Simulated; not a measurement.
# Band structure of TiO₂

Rutile (TiO₂), tetragonal, space group P4₂/mnm (No. 136); a = 4.592 Å and c = 2.957 Å. The plot shows bands computed with PBEsol (a plane-wave cutoff of 294 eV and 6 × 6 × 10 k-points). Dots are the computed points. Zero is the top of the valence band.

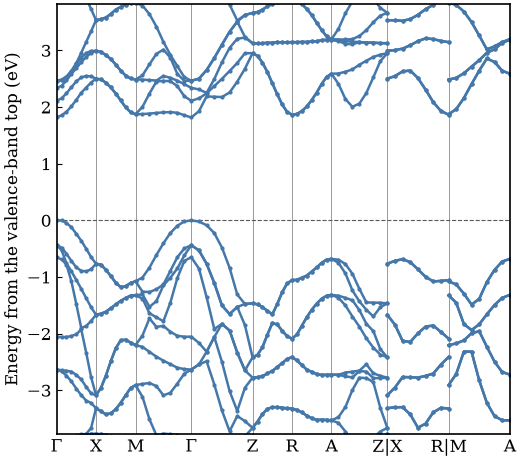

## Exercises

1. Where on the path is the highest filled state?
2. Where is the bottom of the conduction band?
3. Is the gap on this path direct, and how large is it?

## Answers

1. Between Γ and X (about 12 % of the way from Γ). Another maximum, at Γ, lies only 1 meV lower.
2. At Γ.
3. It is indirect, but only by 1 meV: 1.82 eV.

Gaps from PBEsol tend to fall short of measured ones, often by a third or more.

Run times and hardware (PBEsol, TiO2, 6 atoms, k-mesh 6×6×10, cutoff 294 eV), all on 4 threads of Arm Neoverse N1, shared host:

| run | dense mesh | wall time |
| --- | --- | --- |
| SCF | – | 2.6 s |
| SCF, dense-mesh levels and bands, from a saved state | 10×10×14 | 6 s |
